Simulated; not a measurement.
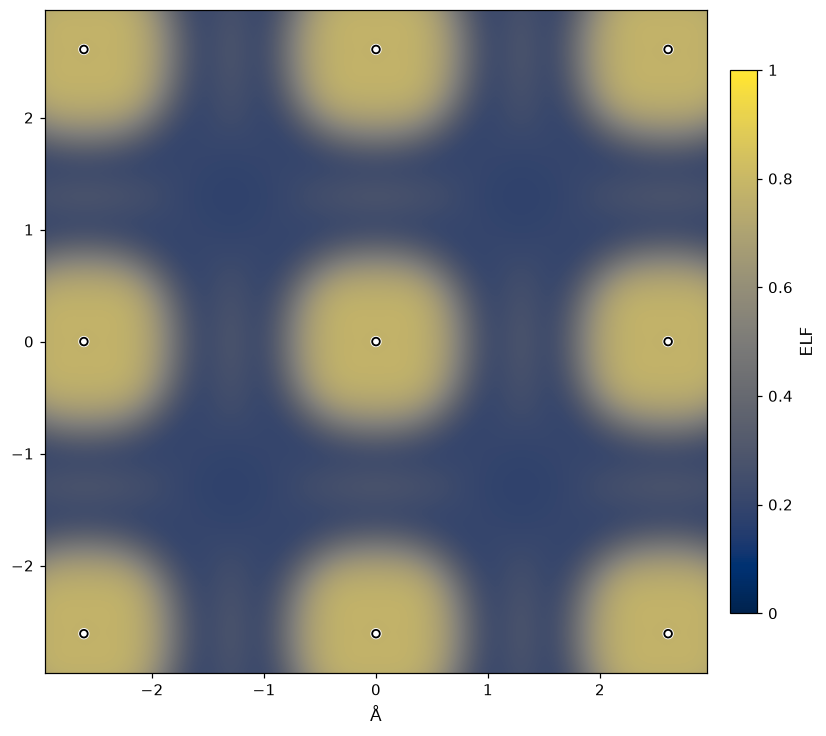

Rh. ELF on the (001) plane of the conventional cell. Circles mark the nuclei in the plane (Rh).

Space group I4/mmm; changed on purpose from its base cell (strain -0.030 along x and y, +0.030 along z, atoms carried along); computed pressure about 16 GPa in this cell; computed without spin polarisation.

Method: DFT PBE, scalar-relativistic, plane waves, PAW.

Core electrons are frozen (PAW), and the valence fields are smoothed inside the atomic spheres.

Input file:

```
crystal:
  lattice:
    - [0.0, 1.8445035, 1.9585965]
    - [1.8445035, 0.0, 1.9585965]
    - [1.8445035, 1.8445035, 0.0]
  atoms:
    - { symbol: Rh, position: [0.0, 0.0, 0.0] }
basis:
  ecutwfc: 420
kpoints:
  mp_grid: { grid: [22, 22, 22] }
hamiltonian:
  xc: pbe
scf:
  occupations: { method: gaussian, width: 0.15 }
output:
  forces: true
  stress: true
  eigenvalues: true
  write_density: true
  write_potential: true
  elf: true
  volumetric_format: npy
```

Launched as:

```sh
dft run input.yaml --threads 1 --pin off --max-ram 2560MiB --backend cpu --events-out ev --progress --plain --runs-dir out
```

Below, planes, directions and counts refer to the conventional cell (a = 2.61 Å, b = 2.61 Å, c = 3.92 Å, α = 90.00°, β = 90.00°, γ = 90.00°).

> What does the map show?

The section cuts through Rh sites.
Rh–Rh (2.61 Å): the ELF is about 0.25 at the midpoint (no shared electron pair shows on this line).
The features right at Rh lie inside the PAW spheres, where the map follows smoothed inner orbitals and isn't to be read closely.

> Does the calculation give a band gap?

It is gapless in this calculation (a metal or semimetal).

The PBE single point behind this took 5.7 s (wall time) on one thread of Intel Xeon 6975P-C (Granite Rapids), with a peak memory of 0.46 GiB. The host was shared, and the program was a development build.
